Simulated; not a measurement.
# Thermal expansion of NaH

NaH (space group Fm3̄m, No. 225), with a = 4.718 Å. Computed with PBE+D3(BJ) phonons in the quasi-harmonic approximation.

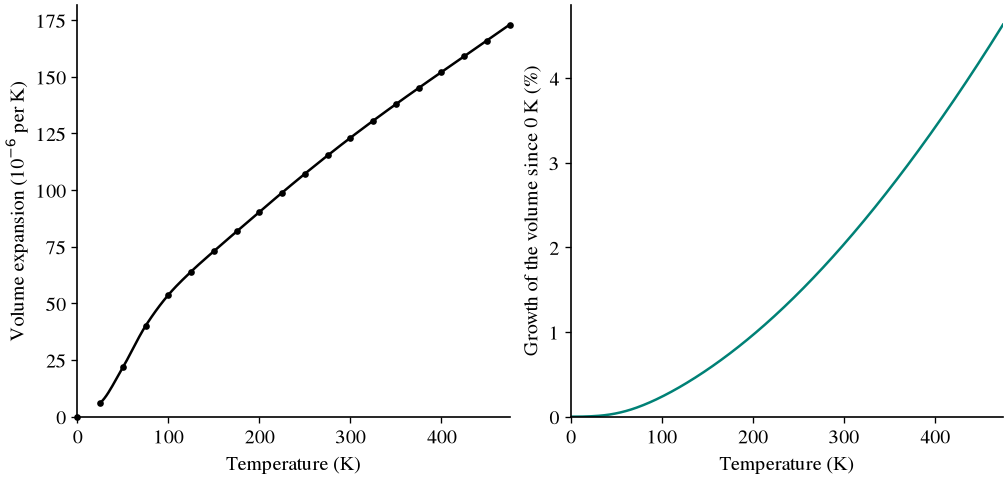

At 300 K the volume grows by 123.1 × 10⁻⁶ per kelvin, which is 41.0 × 10⁻⁶ for a length. From 0 to 475 K the volume grows by 4.63 % in all. These are quasi-harmonic values: phonons at several volumes, no other anharmonic effects.

Measured cost of this study's runs, whether or not they are used above (unnamed code, PBE+D3(BJ), NaH, 2 atoms), all on 4 threads of Intel Xeon Platinum 8488C (Sapphire Rapids), shared host:

| run | k-mesh | cutoff | q-mesh | runs | wall time |
| --- | --- | --- | --- | --- | --- |
| SCF | 6×6×6 | 420 eV | – | 1 | 1.4 s |
| cell relaxation | 8×8×8 | 420 eV | – | 3 | 0.49 to 1 s each |
| DFPT phonons and thermal expansion | 8×8×8 | 487.2 eV | 4×4×4 | 1 | 2.9 min |
